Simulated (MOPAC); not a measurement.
**MNDOD run of C7H8O (benzyl alcohol)**

Aim: the adiabatic ionisation energy of C7H8O (benzyl alcohol) at MNDOD, from 2 runs. 

The results are computed with MOPAC 23.2.5.

2 further runs of the same task are left out: 1 that didn't finish, 1 set aside as unsound or not needed.

**Experimental background.**

From CRC Handbook of Chemistry and Physics, for the gas at 298.15 K: heat of formation -24 kcal/mol.

How close the calculation comes is told below.

**1. The molecule**

C7H8O has 16 atoms, charge 0, and is taken as a singlet. SMILES: `OCc1ccccc1`. All atoms were displaced at random from a relaxed shape. The run starts from this shape.

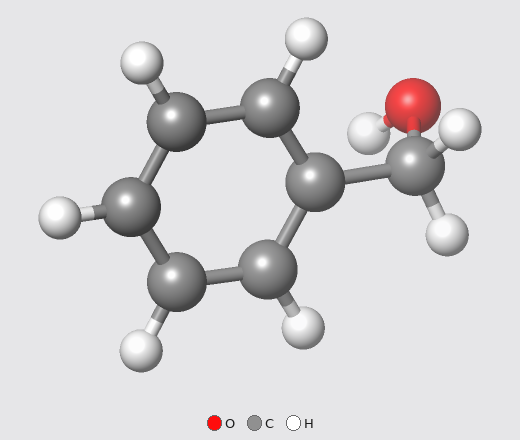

Viewed from a chosen angle; oxygen red, carbon grey, hydrogen white.

**2. A geometry optimisation at MNDOD**

mol.mop reads:

```
MNDOD BONDS CYCLES=300 DISP EF GRADIENTS GNORM=0.01 THREADS=1 AUX(PRECISION=6)
job C7H8O
OCc1ccccc1
O      2.039068 1    -1.898718 1     0.546840 1
C      1.267857 1    -0.993064 1     1.311851 1
C      0.317996 1    -0.174711 1     0.446368 1
C      0.830776 1     0.808209 1    -0.373131 1
C     -0.038093 1     1.525486 1    -1.206484 1
C     -1.368304 1     1.254063 1    -1.219404 1
C     -1.886195 1     0.256008 1    -0.393324 1
C     -1.053012 1    -0.443536 1     0.425562 1
H      1.436307 1    -2.464509 1     0.021766 1
H      0.695535 1    -1.529460 1     2.065010 1
H      1.975487 1    -0.327104 1     1.808158 1
H      1.904278 1     1.019125 1    -0.371341 1
H      0.378918 1     2.301214 1    -1.840197 1
H     -2.032604 1     1.803553 1    -1.850832 1
H     -2.952540 1     0.041373 1    -0.388013 1
H     -1.457951 1    -1.226299 1     1.065431 1
```

Command:

```console
$ mopac mol.mop
```

mol.out, cut to the lines that bear on the results:

```text
MOPAC v23.2.5
MNDOD CALCULATION RESULTS
[...]
 *  GNORM      - EXIT WHEN GRADIENT NORM DROPS BELOW 0.010
[...]
           Empirical Formula: C7 H8 O  =    16 atoms
      MOLECULAR POINT GROUP   :   C1
[...]
 CYCLE:     1 TIME:   0.008 TIME LEFT:  2.00D  GRAD.:   134.985 HEAT: -22.29027
[...]
 CYCLE:    72 TIME:   0.000 TIME LEFT:  2.00D  GRAD.:     0.027 HEAT: -29.28700
[...]
     SCF FIELD WAS ACHIEVED
[...]
                              SUM =        -29.28700 KCAL/MOL = FINAL HEAT OF FORMATION
          TOTAL ENERGY            =      -1330.42253 EV
          ELECTRONIC ENERGY       =      -5540.72532 EV
          CORE-CORE REPULSION     =       4210.30279 EV
          COSMO AREA              =        148.95 SQUARE ANGSTROMS
          COSMO VOLUME            =        142.09 CUBIC ANGSTROMS
          GRADIENT NORM           =          0.02661          =       0.00665 PER ATOM
          IONIZATION POTENTIAL    =          9.511559 EV
          HOMO LUMO ENERGIES (EV) =         -9.512  0.087
          NO. OF FILLED LEVELS    =         21
          MOLECULAR WEIGHT        =        108.1396         POINT GROUP:  C1
[...]
                             CARTESIAN COORDINATES
   1    O        2.077215965    -1.929732337     0.607223781
   2    C        1.282412661    -1.019430418     1.307658897
   3    C        0.339193564    -0.218465658     0.413580899
   4    C        0.832530941     0.816428731    -0.414751450
   5    C       -0.036942645     1.570914605    -1.221968922
   6    C       -1.416926873     1.305801742    -1.215117250
   7    C       -1.921867880     0.280867052    -0.397147379
   8    C       -1.051276704    -0.473900755     0.408249472
   9    H        1.559090198    -2.599860226     0.184525030
  10    H        0.697175456    -1.540412802     2.113135171
  11    H        1.981962919    -0.323929510     1.840396778
  12    H        1.900090717     1.043095103    -0.437902815
  13    H        0.362556507     2.364108676    -1.854837577
[...]
              NET ATOMIC CHARGES AND DIPOLE CONTRIBUTIONS
  ATOM NO.   TYPE          CHARGE      No. of ELECS.   s-Pop       p-Pop
    1          O          -0.323432        6.3234     1.81947     4.50396
    2          C           0.208741        3.7913     1.20719     2.58407
    3          C          -0.144541        4.1445     1.21431     2.93024
    4          C          -0.018898        4.0189     1.21089     2.80801
    5          C          -0.069392        4.0694     1.21073     2.85867
    6          C          -0.043951        4.0440     1.21056     2.83339
    7          C          -0.068604        4.0686     1.21011     2.85849
    8          C          -0.035090        4.0351     1.21046     2.82463
    9          H           0.180067        0.8199     0.81993
   10          H          -0.016881        1.0169     1.01688
   11          H           0.026228        0.9738     0.97377
   12          H           0.064631        0.9354     0.93537
[...]
 DIPOLE           X         Y         Z       TOTAL
 POINT-CHG.    -0.784     0.343    -0.002     0.856
 HYBRID        -0.777    -0.190    -0.172     0.818
 SUM           -1.561     0.153    -0.174     1.578
[...]
 * JOB ENDED NORMALLY *
[...]
```

Wall time 0.24 s (1 thread of Arm Neoverse V1, shared host).

The path in brief:

```csv
step,energy from the first frame kept (eV),largest force (eV/Å)
0,0.0000,2.3807
3,-0.2480,1.0464
6,-0.2779,0.5267
9,-0.2878,0.2243
12,-0.2937,0.2540
15,-0.2958,0.2091
18,-0.2976,0.0711
21,-0.3000,0.0488
24,-0.3024,0.0679
27,-0.3033,0.0281
30,-0.3034,0.0157
33,-0.3034,0.0068
36,-0.3034,0.0022
39,-0.3034,0.0012
42,-0.3034,0.0015
45,-0.3034,0.0020
48,-0.3034,0.0101
51,-0.3034,0.0019
54,-0.3034,0.0022
57,-0.3034,0.0020
60,-0.3034,0.0011
63,-0.3034,0.0009
66,-0.3034,0.0006
69,-0.3034,0.0008
71,-0.3034,0.0007
```

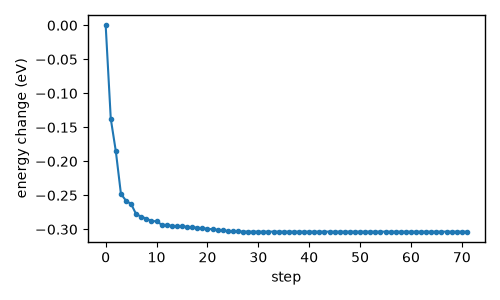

Energy along the run.

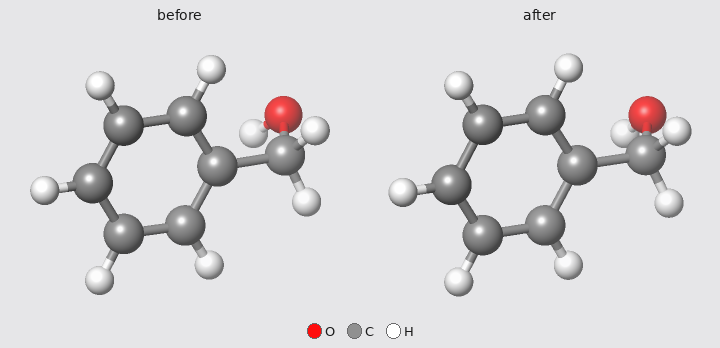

Before and after, at one scale.

After the run. Bond lengths: O1–C2 1.397 Å, C2–C3 1.527 Å, C3–C4 1.414 Å, C4–C5 1.406 Å, C5–C6 1.405 Å, C6–C7 1.405 Å, C3–C8 1.414 Å, C7–C8 1.406 Å, O1–H9 0.947 Å, C2–H10 1.124 Å, C2–H11 1.121 Å, C4–H12 1.092 Å, C5–H13 1.091 Å, C6–H14 1.090 Å, C7–H15 1.090 Å, C8–H16 1.092 Å. Some angles: O1–C2–C3 113.6°, C2–C3–C4 120.8°, C2–C3–C8 121.0°, C4–C3–C8 118.2°, C3–C4–C5 120.9°, C4–C5–C6 120.2°, C5–C6–C7 119.6°, C6–C7–C8 120.2°, C3–C8–C7 120.9°, O1–C2–H10 110.7°.

**3. The doublet cation: a geometry optimisation at MNDOD**

c7h8o.mop reads:

```
MNDOD GNORM=0.05 CYCLES=300 CHARGE=1 DISP UHF AUX(PRECISION=9) THREADS=1
job C7H8O

O 2.077216 1 -1.929732 1 0.607224 1
C 1.282413 1 -1.019430 1 1.307659 1
C 0.339194 1 -0.218466 1 0.413581 1
C 0.832531 1 0.816429 1 -0.414751 1
C -0.036943 1 1.570915 1 -1.221969 1
C -1.416927 1 1.305802 1 -1.215117 1
C -1.921868 1 0.280867 1 -0.397147 1
C -1.051277 1 -0.473901 1 0.408249 1
H 1.559090 1 -2.599860 1 0.184525 1
H 0.697175 1 -1.540413 1 2.113135 1
H 1.981963 1 -0.323930 1 1.840397 1
H 1.900091 1 1.043095 1 -0.437903 1
H 0.362557 1 2.364109 1 -1.854838 1
H -2.091472 1 1.891064 1 -1.840483 1
H -2.991490 1 0.068929 1 -0.385891 1
H -1.470921 1 -1.264267 1 1.033410 1
```

Command:

```console
$ mopac c7h8o.mop
```

c7h8o.out, cut to the lines that bear on the results:

```text
MOPAC v23.2.5
MNDOD CALCULATION RESULTS
[...]
 *  GNORM      - EXIT WHEN GRADIENT NORM DROPS BELOW 0.050
[...]
           Empirical Formula: C7 H8 O  =    16 atoms
      MOLECULAR POINT GROUP   :   C1
[...]
 CYCLE:     1 TIME:   0.008 TIME LEFT:  2.00D  GRAD.:   127.933 HEAT:  179.0340
[...]
 CYCLE:    78 TIME:   0.000 TIME LEFT:  2.00D  GRAD.:     0.046 HEAT:  172.3730
[...]
     SCF FIELD WAS ACHIEVED
[...]
                              SUM =        172.37298 KCAL/MOL = FINAL HEAT OF FORMATION
          TOTAL ENERGY            =      -1321.67790 EV
          ELECTRONIC ENERGY       =      -5508.41201 EV
          CORE-CORE REPULSION     =       4186.73411 EV
          COSMO AREA              =        150.12 SQUARE ANGSTROMS
          COSMO VOLUME            =        142.74 CUBIC ANGSTROMS
          GRADIENT NORM           =          0.04623          =       0.01156 PER ATOM
          IONIZATION POTENTIAL    =         15.038337 EV
          ALPHA SOMO LUMO (EV)    =        -15.038 -6.594
          BETA  SOMO LUMO (EV)    =        -15.123 -8.047
          NO. OF ALPHA ELECTRONS  =         21
          NO. OF BETA  ELECTRONS  =         20
          MOLECULAR WEIGHT        =        108.1396         POINT GROUP:  C1
[...]
              NET ATOMIC CHARGES AND DIPOLE CONTRIBUTIONS
  ATOM NO.   TYPE          CHARGE      No. of ELECS.   s-Pop       p-Pop
    1          O          -0.327057        6.3271     1.81625     4.51081
    2          C           0.212854        3.7871     1.20743     2.57971
    3          C          -0.131764        4.1318     1.21894     2.91283
    4          C           0.149520        3.8505     1.24729     2.60319
    5          C           0.097072        3.9029     1.24322     2.65971
    6          C          -0.103106        4.1031     1.21896     2.88415
    7          C           0.117510        3.8825     1.24606     2.63643
    8          C           0.117301        3.8827     1.24243     2.64027
    9          H           0.217296        0.7827     0.78270
   10          H           0.013030        0.9870     0.98697
   11          H           0.013908        0.9861     0.98609
   12          H           0.124433        0.8756     0.87557
[...]
                    (S**2)  =    0.869694
[...]
 * JOB ENDED NORMALLY *
[...]
```

It took 0.4 s on 1 thread of Arm Neoverse V1, shared host.

Step by step:

```csv
step,energy from the first frame kept (eV),largest force (eV/Å)
0,0.0000,2.7957
4,-0.1668,0.7094
8,-0.1850,0.3628
12,-0.2012,0.1887
16,-0.2180,0.3756
20,-0.2284,0.1793
24,-0.2365,0.5705
28,-0.2426,0.5594
32,-0.2561,0.3427
36,-0.2692,0.3129
40,-0.2784,0.2028
44,-0.2839,0.0686
48,-0.2866,0.0733
52,-0.2883,0.0263
56,-0.2887,0.0136
60,-0.2888,0.0106
64,-0.2888,0.0052
68,-0.2888,0.0015
72,-0.2888,0.0025
76,-0.2889,0.0031
77,-0.2889,0.0015
```

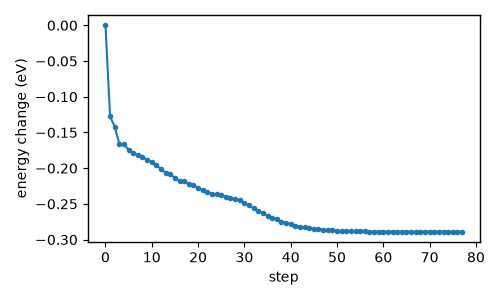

Energy along the run.

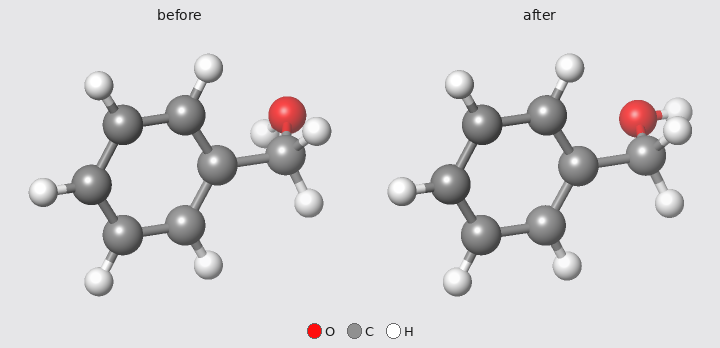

Before and after, at one scale.

After the run. Bond lengths: O1–C2 1.393 Å, C2–C3 1.533 Å, C3–C4 1.419 Å, C4–C5 1.461 Å, C5–C6 1.401 Å, C6–C7 1.409 Å, C3–C8 1.408 Å, C7–C8 1.461 Å, O1–H9 0.948 Å, C2–H10 1.121 Å, C2–H11 1.123 Å, C4–H12 1.094 Å, C5–H13 1.093 Å, C6–H14 1.093 Å, C7–H15 1.093 Å, C8–H16 1.093 Å. Some angles: O1–C2–C3 107.5°, C2–C3–C4 120.5°, C2–C3–C8 121.2°, C4–C3–C8 118.3°, C3–C4–C5 120.8°, C4–C5–C6 120.2°, C5–C6–C7 119.5°, C6–C7–C8 120.2°, C3–C8–C7 120.9°, O1–C2–H10 112.0°.

**4. What came out**

At MNDOD:

| quantity | value |
| --- | --- |
| run 1, MNDOD: total energy at the end | -48.89213 Eh |
| run 1, MNDOD: dipole moment | 1.58 D |
| run 1, MNDOD: HOMO energy | -9.51 eV |
| run 1, MNDOD: LUMO energy | 0.09 eV |
| run 1, MNDOD: HOMO–LUMO gap | 9.60 eV |
| run 1, MNDOD: heat of formation | -29.3 kcal/mol |
| doublet cation: total energy at the end | -48.57077 Eh |
| doublet cation: HOMO energy (over α and β) | -15.04 eV |
| doublet cation: LUMO energy (over α and β) | -8.05 eV |
| doublet cation: heat of formation | 172.4 kcal/mol |
| doublet cation: ⟨S²⟩ | 0.870 |
| adiabatic ionisation energy (to the doublet cation, no zero-point term) | 8.745 eV |

What this shows: The adiabatic ionisation energy (to the doublet cation, no zero-point term) is 8.74 eV (202 kcal/mol). The optimisation (run 1, MNDOD) took 71 steps and changed the energy by -0.303 eV. The measured heat of formation at 298 K is -24.0 kcal/mol (CRC Handbook of Chemistry and Physics); the method is off by -5.3 kcal/mol. ⟨S²⟩ (doublet cation) is 0.87 where a pure doublet has 0.75: the reference is spin-contaminated. The optimisation (doublet cation) took 77 steps and changed the energy by -0.289 eV.
